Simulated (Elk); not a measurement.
## Cost against accuracy in the optics of CaO (Lime)

Settings are changed, step by step, from a base run on CaO (Lime).

Calculated with Elk 11.2.3 (patched build); DFT, LDA, all-electron APW+lo, Dirac cores, scalar-relativistic bands, independent-particle optical response without local fields.

## Step 1: The structure

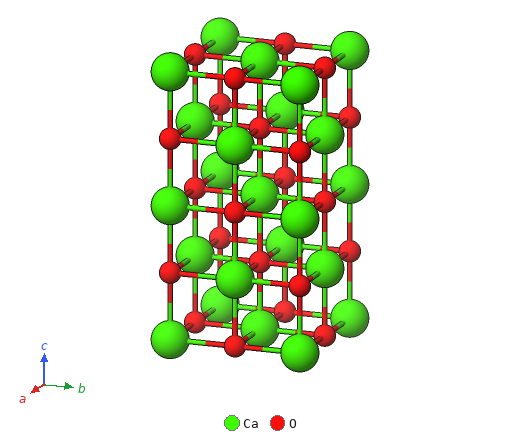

The starting structure, seen slightly off an axis (calcium green, oxygen red). 1×1×2 cells are drawn. This picture shows the conventional cell, with its axes. Some periodic images of atoms are drawn too.

## Step 2: Ground state

The self-consistent density comes first; it also tells whether there is a gap, which decides the occupations and the need for a Drude term.

This step: DFT, LDA, all-electron APW+lo, Dirac cores, scalar-relativistic bands, ground state (Elk 11.2.3 (patched build)).

Contents of elk.in:

```
tasks
  0
  120

xctype
  3

nempty
  12

lorbcnd
  .true.

rgkmax
  7.0

swidth
  0.0018375

maxscl
  100

epsengy
  1e-05

sppath
  './'

avec
  0.000000000000 4.547625918912 4.547625918912
  4.547625918912 0.000000000000 4.547625918912
  4.547625918912 4.547625918912 0.000000000000

atoms
  2
  'Ca.in'
  1
  0.000000000000 0.000000000000 0.000000000000   0.000 0.000 0.000
  'O.in'
  1
  0.500000000000 0.500000000000 0.500000000000   0.000 0.000 0.000

ngridk
  11 11 11
```

Command:

```
$ OMP_NUM_THREADS=4 elk
```

Numbers of over 12 decimals in the logs are rounded to 6 here.

Output:

```text
┌─────────────────────────┐
│ Elk code version 11.2.3 │
└─────────────────────────┘

All units are atomic (Hartree, Bohr, etc.)

┌─────────────────────────────────────────────────┐
│ Ground-state run starting from atomic densities │
└─────────────────────────────────────────────────┘

Lattice vectors :
   0.000000000       4.547625919       4.547625919
   4.547625919       0.000000000       4.547625919
   4.547625919       4.547625919       0.000000000

Reciprocal lattice vectors :
 -0.6908203774      0.6908203774      0.6908203774
[...]
Charges :
 core                        :    12.00000000
 valence                     :    16.00000000
 interstitial                :    2.056684772
 muffin-tins (core leakage)
  species : 1 (Ca)
   atom 1                    :    18.30141558     ( -0.3473784297E-05)
  species : 2 (O)
   atom 1                    :    7.641899647     ( -0.4514212351E-05)
 total in muffin-tins        :    25.94331523
 total calculated charge     :    27.99999358
 total charge                :    28.00000000
 error                       :   0.6417854333E-05

┌──────────────────────────────┐
│ Self-consistent loop stopped │
└──────────────────────────────┘

Wrote STATE.OUT
[key lines of the parts left out:]
total energy                :     -753.73682080728
```

Run time: 5 s. Hardware: 4 threads of Arm Neoverse V2, shared host; peak memory 0.08 GiB; 16 s of CPU time.

Read-outs, printed or worked out from the files:

| Quantity | Value |
| --- | --- |
| total energy | -753.7 Ha |
| Fermi energy | 4.487 eV |
| DOS at the Fermi level | 2.00e-9 states/eV/cell |
| gap on the k-mesh | 3.626 eV |
| direct gap on the mesh | 4.009 eV |

There is a gap, 3.63 eV on this mesh (points off the mesh can give less), so no carriers' term is needed.

## Step 3: Independent particles

The spectrum is a sum over vertical transitions between filled and empty bands at the fixed density, so many empty bands are needed.

This step: DFT, LDA, all-electron APW+lo, Dirac cores, scalar-relativistic bands, independent-particle optical response without local fields (Elk 11.2.3 (patched build)).

elk.in: that of step 2 with these lines changed.

```diff
@@ -1,4 +1,6 @@
 tasks
-  0
-  120
+  121
+
+optcomp
+  1 1
 
@@ -17,9 +19,7 @@
 swidth
-  0.0018375
+  0.0055124
 
-maxscl
-  100
-
-epsengy
-  1e-05
+wplot
+  400 100 0
+  0.0 0.58799
```

Command:

```
$ OMP_NUM_THREADS=4 elk
```

Output:

```text
┌─────────────────────────────────┐
│ Elk code version 11.2.3 started │
└─────────────────────────────────┘

┌────────────────────┐
│ Current task : 121 │
└────────────────────┘

Info(dielectric):
 dielectric tensor written to EPSILON_ij.OUT
 optical conductivity written to SIGMA_ij.OUT
 for components
  i = 1, j = 1

┌──────────────────┐
│ Elk code stopped │
└──────────────────┘
```

It took 1.1 s on 4 threads; peak memory 0.03 GiB.

Read-outs, printed or worked out from the files:

- electronic dielectric constant ε∞, mean over x, y and z (by symmetry where fewer were run): 3.737
- main peak of Im epsilon, first axis: 10.24 eV
- centre of weight of the strongest loss peak in the window: 12.82 eV

The Im ε, E ∥ x has structure finer than the step of the table below, so its rows give means over 1 eV, whole bins alone (the curve runs from 0 to 16.0 eV). Peaks (eV: height): 6.6: 3.58, 8.5: 4.48, 10.2: 4.56, 15.1: 1.84.

Values under the direct gap are tails of Lorentzian lines. The Im ε, E ∥ x by photon energy; means over each step:

| photon energy (eV) | Im ε, E ∥ x |
| --- | --- |
| 1 | 0.0151 |
| 2 | 0.0370 |
| 3 | 0.0909 |
| 4 | 0.736 |
| 5 | 2.18 |
| 6 | 3.02 |
| 7 | 3.26 |
| 8 | 3.72 |
| 9 | 3.78 |
| 10 | 3.96 |
| 11 | 2.79 |
| 12 | 1.43 |
| 13 | 0.558 |
| 14 | 0.620 |
| 15 | 1.43 |

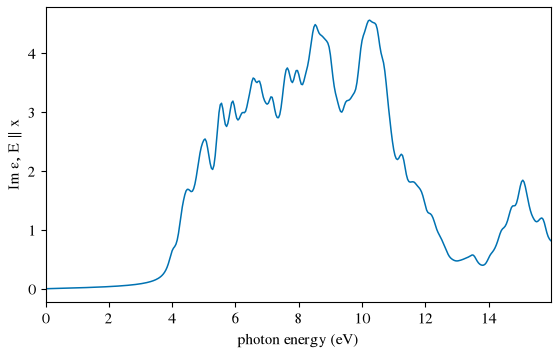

Im ε, E ∥ x, plotted against photon energy.

## Step 4: RPA with local fields

The induced potential is part of this response.

This step: DFT, LDA, all-electron APW+lo, Dirac cores, scalar-relativistic bands, RPA, optical limit (Elk 11.2.3 (patched build)).

elk.in: that of step 3 with these lines changed.

```diff
@@ -1,3 +1,9 @@
 tasks
-  121
+  320
+
+fxctype
+  1
+
+gmaxrf
+  1.9
```

Command:

```
$ OMP_NUM_THREADS=4 elk
```

Output:

```text
┌─────────────────────────────────┐
│ Elk code version 11.2.3 started │
└─────────────────────────────────┘

┌────────────────────┐
│ Current task : 320 │
└────────────────────┘

Info(tddftlr):
 Dielectric tensor written to EPSILON_TDDFT_ij.OUT
 Inverse written to EPSINV_TDDFT_ij.OUT
 Macroscopic part written to EPSM_TDDFT_ij.OUT
 for components
  i = 1, j = 1

 Faraday angle parameters Δδ and Δβ written to FARADAY.OUT
 MOKE Kerr angle written to KERR_TDDFT.OUT
 Magnetic linear dichroism (MLD) spectrum written to MLD.OUT

 Note that the q-vector is zero and therefore the head of the
 tensor is a 3 × 3 matrix and the wings are 3 × ngrf matrices

┌──────────────────┐
│ Elk code stopped │
└──────────────────┘
```

It took 43 s on 4 threads; peak memory 0.04 GiB.

Read-outs, printed or worked out from the files:

| Item | Value |
| --- | --- |
| electronic dielectric constant ε∞, mean over x, y and z (by symmetry where fewer were run) | 3.529 |
| centre of weight of the strongest loss peak in the window | 12.88 eV |

The runs together. Im ε against photon energy; read off at these points:

| photon energy (eV) | base run | RPA with local fields |
| --- | --- | --- |
| 0.0 | 0 | - |
| 1.0 | 0.0149 | 0.0135 |
| 2.0 | 0.0361 | 0.0326 |
| 3.0 | 0.0842 | 0.0754 |
| 4.0 | 0.646 | 0.562 |
| 5.0 | 2.52 | 2.29 |
| 5.6 | 3.06 | 2.74 |
| 6.0 | 2.99 | 2.72 |
| 6.6 | 3.56 | 3.28 |
| 7.0 | 3.13 | 2.90 |
| 8.0 | 3.64 | 3.42 |
| 8.5 | 4.46 | 4.16 |
| 9.0 | 3.97 | 3.81 |
| 10.0 | 4.21 | 4.07 |
| 10.2 | 4.55 | 4.43 |
| 11.0 | 2.36 | 2.41 |
| 12.0 | 1.41 | 1.43 |
| 13.0 | 0.472 | 0.467 |
| 14.0 | 0.522 | 0.486 |
| 15.0 | 1.74 | 1.69 |

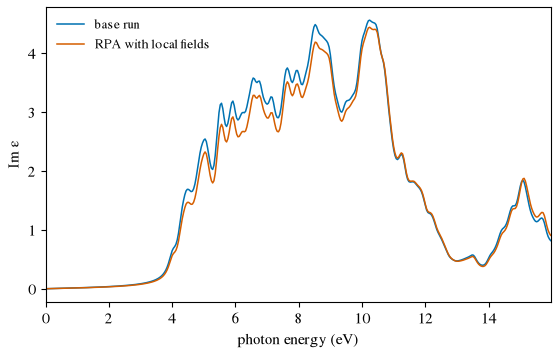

Im ε, plotted against photon energy.

ε∞ goes from 3.74 to 3.53, the main peak stays at 10.2 eV and the centre of weight of the strongest loss peak goes from 12.8 to 12.9 eV, at 8.0 times the base run's time with the bands' step included (this step alone took 43 s, against 1.1 s).

## Step 5: Ground state with PBE

The potential changes, so the ground state is converged anew from the last density.

This step: DFT, PBE, all-electron APW+lo, Dirac cores, scalar-relativistic bands, ground state (Elk 11.2.3 (patched build)).

elk.in: that of step 4 with these lines changed.

```diff
@@ -1,15 +1,7 @@
 tasks
-  320
-
-fxctype
   1
-
-gmaxrf
-  1.9
-
-optcomp
-  1 1
+  120
 
 xctype
-  3
+  20
 
@@ -25,7 +17,9 @@
 swidth
-  0.0055124
+  0.0018375
 
-wplot
-  400 100 0
-  0.0 0.58799
+maxscl
+  100
+
+epsengy
+  1e-05
```

Command:

```
$ OMP_NUM_THREADS=4 elk
```

Output:

```text
uclear-nuclear             :     -136.11995488062
 electron-nuclear            :     -1537.7717897768
 Hartree                     :      204.67149551595
 Madelung                    :     -902.87885927540
 xc potential                :     -56.998070948348
 exchange                    :     -43.628356900197
 correlation                 :     -1.097529
 electron entropic           :    -0.38826099926873E-11
 total energy                :     -755.21570791066

Density of states at Fermi energy :   0.5440673152E-07
[...]
Charges :
 core                        :    12.00000000
 valence                     :    16.00000000
 interstitial                :    2.025798966
 muffin-tins (core leakage)
  species : 1 (Ca)
   atom 1                    :    18.29442362     ( -0.1985508309E-06)
  species : 2 (O)
   atom 1                    :    7.679777410     ( -0.2725097628E-06)
 total in muffin-tins        :    25.97420103
 total calculated charge     :    27.99998216
 total charge                :    28.00000000
 error                       :   0.1783929613E-04

┌──────────────────────────────┐
│ Self-consistent loop stopped │
└──────────────────────────────┘

Wrote STATE.OUT
[key lines of the parts left out:]
total energy                :     -755.79458712500
```

Run time: 6.1 s. Hardware: 4 threads; peak memory 0.08 GiB; 18 s of CPU time.

This step gave:

* total energy: -755.8 Ha
* Fermi energy: 4.832 eV
* gap on the k-mesh: 3.845 eV
* direct gap on the mesh: 4.224 eV

With PBE the gap on the mesh is 3.84 eV, against 3.63 eV in the first ground state.

## Step 6: Functional PBE

The cell stays as it is, so only the potential changes with the functional.

This step: DFT, PBE, all-electron APW+lo, Dirac cores, scalar-relativistic bands, independent-particle optical response without local fields (Elk 11.2.3 (patched build)).

elk.in: that of step 5 with these lines changed.

```diff
@@ -1,4 +1,6 @@
 tasks
-  1
-  120
+  121
+
+optcomp
+  1 1
 
@@ -17,9 +19,7 @@
 swidth
-  0.0018375
+  0.0055124
 
-maxscl
-  100
-
-epsengy
-  1e-05
+wplot
+  400 100 0
+  0.0 0.58799
```

Command:

```
$ OMP_NUM_THREADS=4 elk
```

Output:

```text
┌─────────────────────────────────┐
│ Elk code version 11.2.3 started │
└─────────────────────────────────┘

Info(readinput): the functional depends on the density's gradient
 muffin-tin radial points multiplied by    2.00000
 (not where nrmtscf is given)

┌────────────────────┐
│ Current task : 121 │
└────────────────────┘

Info(dielectric):
 dielectric tensor written to EPSILON_ij.OUT
 optical conductivity written to SIGMA_ij.OUT
 for components
  i = 1, j = 1

┌──────────────────┐
│ Elk code stopped │
└──────────────────┘
```

Wall time 1.1 s (4 threads); peak memory 0.03 GiB; 4.4 s of CPU time.

Numbers from this step:

```
electronic dielectric constant ε∞, mean over x, y and z (by symmetry where fewer were run) : 3.590
main peak of Im epsilon, first axis                                                        : 10.29 eV
centre of weight of the strongest loss peak in the window                                  : 12.90 eV
```

The Im ε has structure finer than the step of the table below, so its rows give means over 1 eV, whole bins alone (the curve runs from 0 to 16.0 eV). Peaks (eV: height): base run 6.6: 3.58, 8.5: 4.48, 10.2: 4.56, 15.1: 1.84; functional PBE 6.8: 3.46, 8.7: 4.41, 10.3: 4.52, 15.3: 1.78.

The runs together. The Im ε by photon energy; means over each step:

| photon energy (eV) | base run | functional PBE |
| --- | --- | --- |
| 1 | 0.0151 | 0.0131 |
| 2 | 0.0370 | 0.0314 |
| 3 | 0.0909 | 0.0707 |
| 4 | 0.736 | 0.415 |
| 5 | 2.18 | 1.89 |
| 6 | 3.02 | 2.78 |
| 7 | 3.26 | 3.18 |
| 8 | 3.72 | 3.45 |
| 9 | 3.78 | 3.92 |
| 10 | 3.96 | 3.82 |
| 11 | 2.79 | 2.95 |
| 12 | 1.43 | 1.46 |
| 13 | 0.558 | 0.547 |
| 14 | 0.620 | 0.484 |
| 15 | 1.43 | 1.27 |

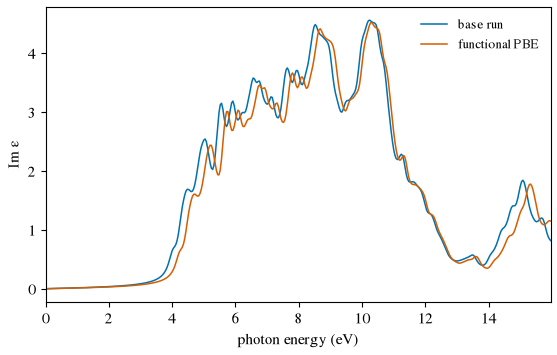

Im ε against photon energy.

ε∞ goes from 3.74 to 3.59, the main peak goes from 10.2 to 10.3 eV and the centre of weight of the strongest loss peak goes from 12.8 to 12.9 eV, at about the same cost with the bands' step included (this step alone took 1.1 s, against 1.1 s).

## Step 7: Ground state with TB-mBJ

This step: DFT, mBJ, all-electron APW+lo, Dirac cores, scalar-relativistic bands, ground state (Elk 11.2.3 (patched build)).

elk.in: that of step 6 with these lines changed.

```diff
@@ -1,9 +1,10 @@
 tasks
-  121
-
-optcomp
-  1 1
+  1
+  120
 
 xctype
-  20
+  100 208 12
+
+metagga
+  .true.
 
@@ -19,7 +20,9 @@
 swidth
-  0.0055124
+  0.0018375
 
-wplot
-  400 100 0
-  0.0 0.58799
+maxscl
+  100
+
+epsengy
+  1e-05
```

Command:

```
$ OMP_NUM_THREADS=4 elk
```

Output:

```text
      205.06958498466
 Madelung                    :     -904.41326197515
 xc potential                :     -59.212686910809
 exchange                    :      0.000000
 correlation                 :      0.000000
 electron entropic           :    -0.38941450521784E-11
 total energy                :     -709.74996957411

Density of states at Fermi energy :   0.5440805112E-07
 (states/Hartree/unit cell)

Estimated indirect band gap :   0.1418504040
 from k-point 1 to k-point 35
Estimated direct band gap   :   0.1557661652
 at k-point 35
[...]
valence                     :    16.00000000
 interstitial                :    1.853403232
 muffin-tins (core leakage)
  species : 1 (Ca)
   atom 1                    :    18.26172481     ( -0.6441512213E-08)
  species : 2 (O)
   atom 1                    :    7.884871960     ( -0.2609488625E-07)
 total in muffin-tins        :    26.14659677
 total calculated charge     :    27.99999212
 total charge                :    28.00000000
 error                       :   0.7883967058E-05

Tran-Blaha '09 constant c :    1.406468169

┌──────────────────────────────┐
│ Self-consistent loop stopped │
└──────────────────────────────┘

Wrote STATE.OUT
[key lines of the parts left out:]
total energy                :     -710.66285764402
```

It took 19 s on 4 threads; peak memory 0.14 GiB; 63 s of CPU time.

This step gave:

* Fermi energy: 5.753 eV
* gap on the k-mesh: 5.388 eV
* direct gap on the mesh: 5.721 eV

With TB-mBJ the gap on the mesh is 5.39 eV, against 3.63 eV in the first ground state.

## Step 8: Functional TB-mBJ

TB-mBJ opens gaps towards measured values at semilocal cost, and tends to narrow the bands.

This step: DFT, mBJ, all-electron APW+lo, Dirac cores, scalar-relativistic bands, independent-particle optical response without local fields (Elk 11.2.3 (patched build)).

elk.in: that of step 7 with these lines changed.

```diff
@@ -1,4 +1,6 @@
 tasks
-  1
-  120
+  121
+
+optcomp
+  1 1
 
@@ -20,9 +22,7 @@
 swidth
-  0.0018375
+  0.0055124
 
-maxscl
-  100
-
-epsengy
-  1e-05
+wplot
+  400 100 0
+  0.0 0.58799
```

Command:

```
$ OMP_NUM_THREADS=4 elk
```

Output:

```text
┌─────────────────────────────────┐
│ Elk code version 11.2.3 started │
└─────────────────────────────────┘

Info(readinput): parameters set by metagga option
 lmaxi : 2
 gmaxvr :    16.00000000
 nrmtscf :    3.000000000
 msmgmt : 4
 epspot :    1000000.000
 epsengy :   0.1000000000E-05
 rminall :   0.1000000000E-04

┌────────────────────┐
│ Current task : 121 │
└────────────────────┘

Info(dielectric):
 dielectric tensor written to EPSILON_ij.OUT
 optical conductivity written to SIGMA_ij.OUT
 for components
  i = 1, j = 1

┌──────────────────┐
│ Elk code stopped │
└──────────────────┘
```

Run time: 1.2 s. Hardware: 4 threads; peak memory 0.04 GiB.

Read-outs, printed or worked out from the files:

- electronic dielectric constant ε∞, mean over x, y and z (by symmetry where fewer were run): 2.861
- main peak of Im epsilon, first axis: 10.54 eV
- centre of weight of the strongest loss peak in the window: 13.13 eV

TB-mBJ gaps from this build of Elk lie 0.1 to 0.25 eV off published all-electron values in test cases.

The Im ε has structure finer than the step of the table below, so its rows give means over 1 eV, whole bins alone (the curve runs from 0 to 16.0 eV). Peaks (eV: height): base run 6.6: 3.58, 8.5: 4.48, 10.2: 4.56, 15.1: 1.84; functional TB-mBJ 8.0: 2.74, 10.5: 5.31.

The runs together. Table of Im ε by photon energy; means over each step:

| photon energy (eV) | base run | functional TB-mBJ |
| --- | --- | --- |
| 1 | 0.0151 | 0.00553 |
| 2 | 0.0370 | 0.0121 |
| 3 | 0.0909 | 0.0216 |
| 4 | 0.736 | 0.0390 |
| 5 | 2.18 | 0.0964 |
| 6 | 3.02 | 0.762 |
| 7 | 3.26 | 1.62 |
| 8 | 3.72 | 2.30 |
| 9 | 3.78 | 3.27 |
| 10 | 3.96 | 4.69 |
| 11 | 2.79 | 3.70 |
| 12 | 1.43 | 1.66 |
| 13 | 0.558 | 0.524 |
| 14 | 0.620 | 0.344 |
| 15 | 1.43 | 0.334 |

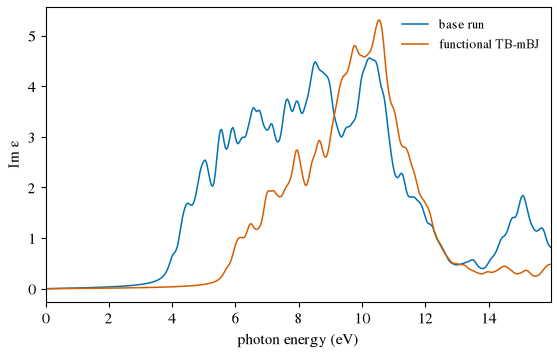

Im ε against photon energy.

ε∞ goes from 3.74 to 2.86, the main peak goes from 10.2 to 10.5 eV and the centre of weight of the strongest loss peak goes from 12.8 to 13.1 eV, at 3.4 times the base run's time with the bands' step included (this step alone took 1.2 s, against 1.1 s).

## Step 9: RPA with local fields, TB-mBJ

This step: DFT, mBJ, all-electron APW+lo, Dirac cores, scalar-relativistic bands, RPA, optical limit (Elk 11.2.3 (patched build)).

elk.in: that of step 8 with these lines changed.

```diff
@@ -1,3 +1,9 @@
 tasks
-  121
+  320
+
+fxctype
+  1
+
+gmaxrf
+  1.9
```

Command:

```
$ OMP_NUM_THREADS=4 elk
```

Output:

```text
┌─────────────────────────────────┐
│ Elk code version 11.2.3 started │
└─────────────────────────────────┘

Info(readinput): parameters set by metagga option
 lmaxi : 2
 gmaxvr :    16.00000000
 nrmtscf :    3.000000000
 msmgmt : 4
 epspot :    1000000.000
 epsengy :   0.1000000000E-05
 rminall :   0.1000000000E-04

┌────────────────────┐
│ Current task : 320 │
└────────────────────┘

Info(tddftlr):
 Dielectric tensor written to EPSILON_TDDFT_ij.OUT
 Inverse written to EPSINV_TDDFT_ij.OUT
 Macroscopic part written to EPSM_TDDFT_ij.OUT
 for components
  i = 1, j = 1

 Faraday angle parameters Δδ and Δβ written to FARADAY.OUT
 MOKE Kerr angle written to KERR_TDDFT.OUT
 Magnetic linear dichroism (MLD) spectrum written to MLD.OUT

 Note that the q-vector is zero and therefore the head of the
 tensor is a 3 × 3 matrix and the wings are 3 × ngrf matrices

┌──────────────────┐
│ Elk code stopped │
└──────────────────┘
```

Run time: 73 s. Hardware: 4 threads; peak memory 0.08 GiB; 4.7 min of CPU time.

Numbers from this step:

```
electronic dielectric constant ε∞, mean over x, y and z (by symmetry where fewer were run) : 2.688
main peak of Im epsilon, first axis                                                        : 10.56 eV
centre of weight of the strongest loss peak in the window                                  : 13.22 eV
```

TB-mBJ gaps from this build of Elk lie 0.1 to 0.25 eV off published all-electron values in test cases.

The runs together. Im ε against photon energy; read off at these points:

| photon energy (eV) | functional TB-mBJ | RPA with local fields, TB-mBJ |
| --- | --- | --- |
| 0.0 | 0 | - |
| 1.0 | 0.00549 | 0.00488 |
| 2.0 | 0.0120 | 0.0107 |
| 3.0 | 0.0213 | 0.0188 |
| 4.0 | 0.0380 | 0.0332 |
| 5.0 | 0.0849 | 0.0724 |
| 6.0 | 0.868 | 0.697 |
| 7.0 | 1.90 | 1.55 |
| 8.0 | 2.65 | 2.33 |
| 9.0 | 2.99 | 2.64 |
| 10.0 | 4.60 | 4.33 |
| 10.5 | 5.28 | 5.15 |
| 10.6 | 5.24 | 5.18 |
| 11.0 | 3.55 | 3.59 |
| 12.0 | 1.69 | 1.73 |
| 13.0 | 0.493 | 0.491 |
| 14.0 | 0.335 | 0.306 |
| 15.0 | 0.308 | 0.276 |

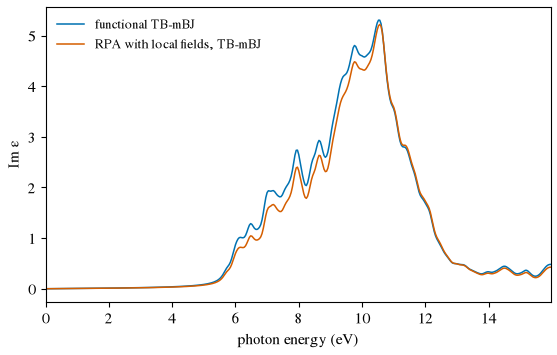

Im ε, plotted against photon energy.

Against “functional TB-mBJ”: ε∞ goes from 2.86 to 2.69, the main peak hardly moves (10.54 to 10.56 eV) and the centre of weight of the strongest loss peak goes from 13.1 to 13.2 eV, at 4.5 times that run's time with the bands' step included (this step alone took 73 s, against 1.2 s).

(Continued in part 2 of 2.)

[Machine, clock and banner lines and Python warnings are left out of the logs.]

[Logs are printed without paths, hosts, clocks, repeated set-up lines and the standing remarks that a program may print on its own settings, such as how far it seeks lower states.]

[Hosts, paths, dates, database ids (printed as entryN), source tags and the programs' standing remarks are cut or masked in the printed files.]
